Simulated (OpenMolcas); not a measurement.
# Multiconfigurational calculation for Ar⁵⁺

Ar⁵⁺. Computed at this level: state-averaged MS-RASPT2, IPEA shift 0, imaginary shift 0.1 hartree, closed shells 2s 2p correlated, active space 3 electrons in the shells 3s 3p 3d; RAS3 3d with at most 2 electrons, basis ANO-RCC, DKH2 scalar Hamiltonian, spin-orbit coupling by RASSI with atomic mean-field integrals (OpenMolcas).

## Results in brief

- outcome: converged
- lowest level: 3s² 3p ²P°₁/₂
- first excited level: 3s² 3p ²P°₃/₂, 2,005 cm⁻¹ (measured: 2,208)
- energy of the lowest spin-free term: −521.05826 hartree
- energy of the lowest spin-orbit level: −521.06435 hartree
- CASPT2 correlation energy: −0.1773 hartree
- largest spread among components of a term: 4.2 cm⁻¹
- lowest reference weight: 0.989
- hardware: 1 thread of Intel Xeon @ 2.50GHz (Skylake/Cascade Lake), 128 GiB of memory available, shared host
- wall time: 48 s

## Notes

To bear in mind: extra active shells serve correlation only, their own levels not computed; only configurations of the active space are included.

## Input file
```
&GATEWAY
Coord
1

Ar 0.0 0.0 0.0
Basis=ANO-RCC
Group=XYZ
NoMove
AngMom=0.0 0.0 0.0
AMFI
&SEWARD
&RASSCF
FileOrb=start.orb
Symmetry=2
Spin=4
nActEl=3 0 0
Inactive=2 3
Ras2=1 3
CIRoot=1 1 1
SDav=1
CIMx=300
Iter=120 100
PrWF=0.3
OrbListing=Nothing
MaxOrb=0
Atom
>>> COPY $Project.JobIph JOBPRE
&RASSCF
FileOrb=start.orb
Symmetry=2
Spin=4
nActEl=3 0 2
Inactive=2 3
Ras2=1 3
Ras3=5 0
CIRoot=1 1 1
SDav=46
CIMx=300
Iter=120 100
PrWF=0.3
OrbListing=Nothing
MaxOrb=0
Thrs=2.0e-7 1.0e-1 5.0e-4
Atom
>>> COPY $Project.JobIph JOB001
&RASSCF
FileOrb=start.orb
Symmetry=2
Spin=2
nActEl=3 0 2
Inactive=2 3
Ras2=1 3
Ras3=5 0
CIRoot=11 11 1
SDav=116
CIMx=300
Iter=120 100
PrWF=0.3
OrbListing=Nothing
MaxOrb=0
Thrs=2.0e-7 1.0e-1 5.0e-4
Atom
>>> COPY $Project.JobIph JOB002
&RASSCF
FileOrb=start.orb
Symmetry=1
Spin=4
nActEl=3 0 2
Inactive=2 3
Ras2=1 3
Ras3=5 0
CIRoot=3 3 1
SDav=28
CIMx=300
Iter=120 100
PrWF=0.3
OrbListing=Nothing
MaxOrb=0
Thrs=2.0e-7 1.0e-1 5.0e-4
Atom
>>> COPY $Project.JobIph JOB003
&RASSCF
FileOrb=start.orb
Symmetry=1
Spin=2
nActEl=3 0 2
Inactive=2 3
Ras2=1 3
Ras3=5 0
CIRoot=9 9 1
SDav=84
CIMx=300
Iter=120 100
PrWF=0.3
OrbListing=Nothing
MaxOrb=0
Thrs=2.0e-7 1.0e-1 5.0e-4
Atom
>>> COPY $Project.JobIph JOB004
&RASSI
NrOfJobIphs=4 1 11 3 9
1
1 2 3 4 5 6 7 8 9 10 11
1 2 3
1 2 3 4 5 6 7 8 9
IphNames
JOB001
JOB002
JOB003
JOB004
EJob
SpinOrbit
DIPRint=1.0
SOCoupling=1000.0
Subsets=2
MEES
Property=10
'ANGMOM' 1 'ANGMOM' 2 'ANGMOM' 3 'MLTPL  1' 1 'MLTPL  1' 2 'MLTPL  1' 3
'AMFI' 1 'AMFI' 2 'AMFI' 3 'MLTPL  2' 6
SOProperty=3
'ANGMOM' 1 'ANGMOM' 2 'ANGMOM' 3
>>> COPY JOB001 $Project.JobIph
&CASPT2
Multistate=1 1
Frozen=1 0
IPEA=0.0
Imaginary=0.1
MaxIter=60
WThr=0.0 0.3 0.05
PrWF=0.5
NoMix
>>> COPY JOB002 $Project.JobIph
&CASPT2
Multistate=11 1 2 3 4 5 6 7 8 9 10 11
Frozen=1 0
IPEA=0.0
Imaginary=0.1
MaxIter=60
WThr=0.0 0.3 0.05
PrWF=0.5
NoMix
>>> COPY JOB003 $Project.JobIph
&CASPT2
Multistate=3 1 2 3
Frozen=1 0
IPEA=0.0
Imaginary=0.1
MaxIter=60
WThr=0.0 0.3 0.05
PrWF=0.5
NoMix
>>> COPY JOB004 $Project.JobIph
&CASPT2
Multistate=9 1 2 3 4 5 6 7 8 9
Frozen=1 0
IPEA=0.0
Imaginary=0.1
MaxIter=60
WThr=0.0 0.3 0.05
PrWF=0.5
NoMix
```

The file start.orb holds starting orbitals from an earlier step. A driver script formed the levels outside the program, from RASSI's spin-orbit matrix and the CASPT2 energies (for multi-state variants, the effective Hamiltonian), averaged over the components of each term or state. The log and the time are those of the CASPT2 step.

Launched with:
```bash
OMP_NUM_THREADS=1 MOLCAS_MEM=2252 MOLCAS_PROJECT=a pymolcas a.inp > a.log  # once for each step of the input, in one work folder
```

## Log (extracts)
```
--- CASPT2 ---
Orbital specifications:
      -----------------------

      Symmetry species                           1   2
                                                ag  au
      Frozen orbitals                            1   0
      Inactive orbitals                          1   3
      Active orbitals                            6   3
      Secondary orbitals                        43  43
      Deleted orbitals                           0   0
      Number of basis functions                 51  49
Type of calculation                        SS-CASPT2
      Fock operator                              state-specific
      IPEA shift                                 0.00
      Real shift                                 0.00
      Imaginary shift                            0.10
      The input orbitals will be transformed to quasi-canonical
Reference energy:        -519.6559159657
      E2 (Non-variational):      -0.1734213767
      Shift correction:          -0.0000035617
      E2 (Variational):          -0.1734249383
      Total energy:            -519.8293409040
      Residual norm:              0.0000004346
      Reference weight:           0.99377
      Contributions to the CASPT2 correlation energy
      Active & Virtual Only:         -0.0050035225
      One Inactive Excited:          -0.0419959458
      Two Inactive Excited:          -0.1264219083
::    CASPT2 Root  1     Total energy:   -519.82934090
--- CASPT2 ---
Orbital specifications:
      -----------------------

      Symmetry species                           1   2
                                                ag  au
      Frozen orbitals                            1   0
      Inactive orbitals                          1   3
      Active orbitals                            6   3
      Secondary orbitals                        43  43
      Deleted orbitals                           0   0
      Number of basis functions                 51  49
Type of calculation                        MS-CASPT2
      Fock operator                              state-specific
      IPEA shift                                 0.00
      Real shift                                 0.00
      Imaginary shift                            0.10
      The input orbitals will be transformed to quasi-canonical
Reference energy:        -520.8809888134
      E2 (Non-variational):      -0.1771140312
      Shift correction:          -0.0000054282
      E2 (Variational):          -0.1771194594
      Total energy:            -521.0581082729
      Residual norm:              0.0000004103
      Reference weight:           0.99305
      Contributions to the CASPT2 correlation energy
      Active & Virtual Only:         -0.0112140456
      One Inactive Excited:          -0.0377479669
      Two Inactive Excited:          -0.1281520187
Reference energy:        -520.8809888134
      E2 (Non-variational):      -0.1771140312
      Shift correction:          -0.0000054282
      E2 (Variational):          -0.1771194594
      Total energy:            -521.0581082729
      Residual norm:              0.0000004103
      Reference weight:           0.99305
      Contributions to the CASPT2 correlation energy
      Active & Virtual Only:         -0.0112140456
      One Inactive Excited:          -0.0377479669
      Two Inactive Excited:          -0.1281520187
::    CASPT2 Root  1     Total energy:   -521.05810827
::    CASPT2 Root  2     Total energy:   -521.05810827
::    CASPT2 Root  3     Total energy:   -521.05810827
::    CASPT2 Root  4     Total energy:   -519.87227324
::    CASPT2 Root  5     Total energy:   -519.87227326
::    CASPT2 Root  6     Total energy:   -519.87227322
::    CASPT2 Root  7     Total energy:   -519.87227322
::    CASPT2 Root  8     Total energy:   -519.87227322
::    CASPT2 Root  9     Total energy:   -519.71912350
::    CASPT2 Root 10     Total energy:   -519.71912350
::    CASPT2 Root 11     Total energy:   -519.71912350
::    MS-CASPT2 Root  1     Total energy:   -521.05826072
::    MS-CASPT2 Root  2     Total energy:   -521.05826072
::    MS-CASPT2 Root  3     Total energy:   -521.05826072
::    MS-CASPT2 Root  4     Total energy:   -519.87227376
::    MS-CASPT2 Root  5     Total energy:   -519.87227356
::    MS-CASPT2 Root  6     Total energy:   -519.87227325
::    MS-CASPT2 Root  7     Total energy:   -519.87227309
::    MS-CASPT2 Root  8     Total energy:   -519.87227250
::    MS-CASPT2 Root  9     Total energy:   -519.71897105
::    MS-CASPT2 Root 10     Total energy:   -519.71897105
::    MS-CASPT2 Root 11     Total energy:   -519.71897105
--- CASPT2 ---
Orbital specifications:
      -----------------------

      Symmetry species                           1   2
                                                ag  au
      Frozen orbitals                            1   0
      Inactive orbitals                          1   3
      Active orbitals                            6   3
      Secondary orbitals                        43  43
      Deleted orbitals                           0   0
      Number of basis functions                 51  49
Type of calculation                        MS-CASPT2
      Fock operator                              state-specific
      IPEA shift                                 0.00
      Real shift                                 0.00
      Imaginary shift                            0.10
      The input orbitals will be transformed to quasi-canonical
Reference energy:        -520.4381667680
      E2 (Non-variational):      -0.1649306345
      Shift correction:          -0.0000030761
      E2 (Variational):          -0.1649337106
      Total energy:            -520.6031004786
      Residual norm:              0.0000002631
      Reference weight:           0.99439
      Contributions to the CASPT2 correlation energy
      Active & Virtual Only:         -0.0043761367
      One Inactive Excited:          -0.0334490143
      Two Inactive Excited:          -0.1271054835
Reference energy:        -520.4381667680
      E2 (Non-variational):      -0.1649306345
      Shift correction:          -0.0000030761
      E2 (Variational):          -0.1649337106
      Total energy:            -520.6031004786
      Residual norm:              0.0000002631
      Reference weight:           0.99439
      Contributions to the CASPT2 correlation energy
      Active & Virtual Only:         -0.0043761367
      One Inactive Excited:          -0.0334490143
      Two Inactive Excited:          -0.1271054835
::    CASPT2 Root  1     Total energy:   -520.60310048
::    CASPT2 Root  2     Total energy:   -520.60310048
::    CASPT2 Root  3     Total energy:   -520.60310048
::    MS-CASPT2 Root  1     Total energy:   -520.60310048
::    MS-CASPT2 Root  2     Total energy:   -520.60310048
::    MS-CASPT2 Root  3     Total energy:   -520.60310048
--- CASPT2 ---
Orbital specifications:
      -----------------------

      Symmetry species                           1   2
                                                ag  au
      Frozen orbitals                            1   0
      Inactive orbitals                          1   3
      Active orbitals                            6   3
      Secondary orbitals                        43  43
      Deleted orbitals                           0   0
      Number of basis functions                 51  49
Type of calculation                        MS-CASPT2
      Fock operator                              state-specific
      IPEA shift                                 0.00
      Real shift                                 0.00
      Imaginary shift                            0.10
      The input orbitals will be transformed to quasi-canonical
Reference energy:        -520.2801272006
      E2 (Non-variational):      -0.1779679324
      Shift correction:          -0.0000136134
      E2 (Variational):          -0.1779815458
      Total energy:            -520.4581087464
      Residual norm:              0.0000000744
      Reference weight:           0.99154
      Contributions to the CASPT2 correlation energy
      Active & Virtual Only:         -0.0144707573
      One Inactive Excited:          -0.0353696568
      Two Inactive Excited:          -0.1281275183
Reference energy:        -520.2801272006
      E2 (Non-variational):      -0.1779706012
      Shift correction:          -0.0000136468
      E2 (Variational):          -0.1779842480
      Total energy:            -520.4581114486
      Residual norm:              0.0000000745
      Reference weight:           0.99154
      Contributions to the CASPT2 correlation energy
      Active & Virtual Only:         -0.0144732308
      One Inactive Excited:          -0.0353700256
      Two Inactive Excited:          -0.1281273448
::    CASPT2 Root  1     Total energy:   -520.45810875
::    CASPT2 Root  2     Total energy:   -520.45811145
::    CASPT2 Root  3     Total energy:   -520.45810784
::    CASPT2 Root  4     Total energy:   -520.45810897
::    CASPT2 Root  5     Total energy:   -520.45810817
::    CASPT2 Root  6     Total energy:   -520.28875015
::    CASPT2 Root  7     Total energy:   -520.22737406
::    CASPT2 Root  8     Total energy:   -520.22737406
::    CASPT2 Root  9     Total energy:   -520.22737406
::    MS-CASPT2 Root  1     Total energy:   -520.45811919
::    MS-CASPT2 Root  2     Total energy:   -520.45811579
::    MS-CASPT2 Root  3     Total energy:   -520.45810829
::    MS-CASPT2 Root  4     Total energy:   -520.45810202
::    MS-CASPT2 Root  5     Total energy:   -520.45810005
::    MS-CASPT2 Root  6     Total energy:   -520.28875000
::    MS-CASPT2 Root  7     Total energy:   -520.22737406
::    MS-CASPT2 Root  8     Total energy:   -520.22737406
::    MS-CASPT2 Root  9     Total energy:   -520.22737406
```

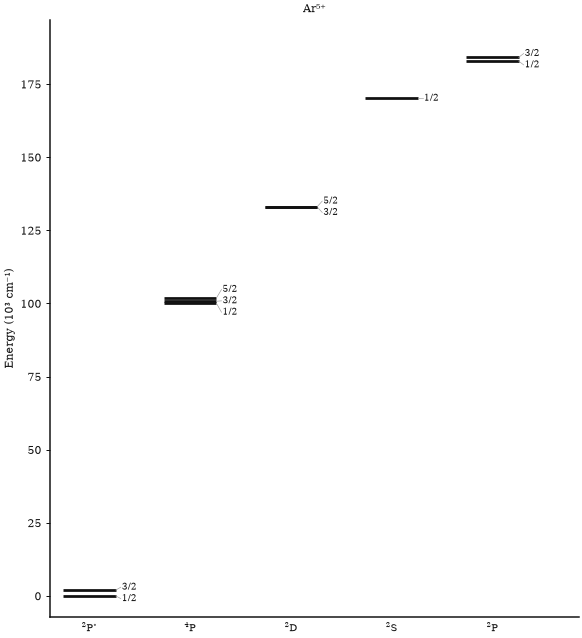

**Figure 1.** Level diagram of Ar⁵⁺ (argon, Z = 18). The lowest level is 3s² 3p ²P°₁/₂. The first excited level, 3s² 3p ²P°₃/₂, lies at 2,000 cm⁻¹. Among those computed, the lowest level of opposite parity, 3s 3p² ⁴P₁/₂, is at 100,000 cm⁻¹. The leading LS term holds 100 % of a level on average. The ground level has g = 0.666. Spin-orbit coupling puts the ground level 1,340 cm⁻¹ below the lowest spin-free term.

| Configuration | Level | E (cm⁻¹) | Landé g |
| --- | --- | --- | --- |
| 3s² 3p | ²P°₁/₂ | 0 | 0.666 |
| 3s² 3p | ²P°₃/₂ | 2,005 | 1.334 |
| 3s 3p² | ⁴P₁/₂ | 100,000 | 2.670 |
| 3s 3p² | ⁴P₃/₂ | 100,800 | 1.735 |
| 3s 3p² | ⁴P₅/₂ | 101,900 | 1.601 |
| 3s 3p² | ²D₃/₂ | 133,000 | 0.800 |
| 3s 3p² | ²D₅/₂ | 133,100 | 1.201 |
| 3s 3p² | ²S₁/₂ | 170,200 | 1.993 |
| 3s 3p² | ²P₁/₂ | 182,900 | 0.676 |
| 3s 3p² | ²P₃/₂ | 184,200 | 1.334 |
